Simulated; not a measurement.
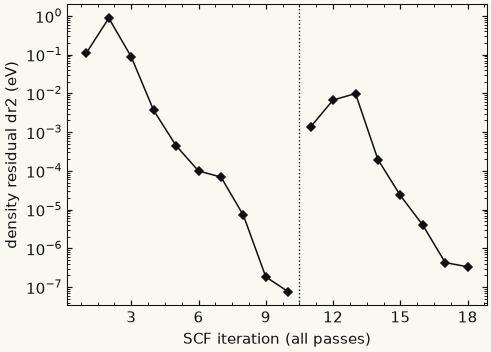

The plot shows the SCF iterations of a calculation: density residual dr2. Each stretch between dotted lines is the SCF of one geometry step of a relaxation. The starting density is a sum of atomic densities corrected by a trained network.

Program: an electronic-structure code.

```
crystal:
  lattice:
    - [5.8751742644, -0.2167662158, 0.4175868617]
    - [-1.8090179528, 6.1588789038, -0.0368174398]
    - [-1.1320017998, -3.185568378, 5.4891456809]
  atoms:
    - { symbol: Cr, position: [0.0341983124, 0.0107002281, 0.0341869653] }
    - { symbol: Cl, position: [0.9963506276, 0.6311686916, 0.7874189271] }
    - { symbol: Cl, position: [0.9610223167, 0.3544527028, 0.1722197454] }
    - { symbol: Cl, position: [0.7004672012, 0.837967936, 0.1261314489] }
    - { symbol: Cl, position: [0.3054450743, 0.1654546912, 0.878480743] }
    - { symbol: Cl, position: [0.7046595456, 0.9025283391, 0.6620696704] }
    - { symbol: Cl, position: [0.2978569222, 0.0977274113, 0.3394924998] }
basis:
  ecutwfc: 420
kpoints:
  mp_grid: { grid: [4, 4, 4] }
hamiltonian:
  xc: pbe
scf:
  occupations: { method: gaussian, width: 0.1 }
  lower_state_search: "off"
output:
  forces: true
  stress: true
  eigenvalues: true
relax:
  adjacent_minimum: "off"
  f_tol: 0.04
  max_steps: 70
  cell: { stress_tol: 0.4 }
```

Run as:
```bash
dft run input.yaml --threads 1 --pin off --max-ram 2560MiB --backend cpu --events-out ev --progress --plain --runs-dir out
```

How did this run end?

It was still iterating, at step 18, when the time limit ended it. There are 2 passes, of 10 and 8 iterations. In pass 2 (steps counted along the axis), the residual first shoots up to about 0.01 at step 13. It is still falling at the last step (down to 3 × 10⁻⁷).

Time and hardware: the PBE cell relaxation behind this (7 atoms in its input) was stopped at its time limit after 1.7 min of wall time on one thread of AMD EPYC (Zen 3), with a peak memory of 0.52 GiB. The host was shared with other jobs. The program was a development build.
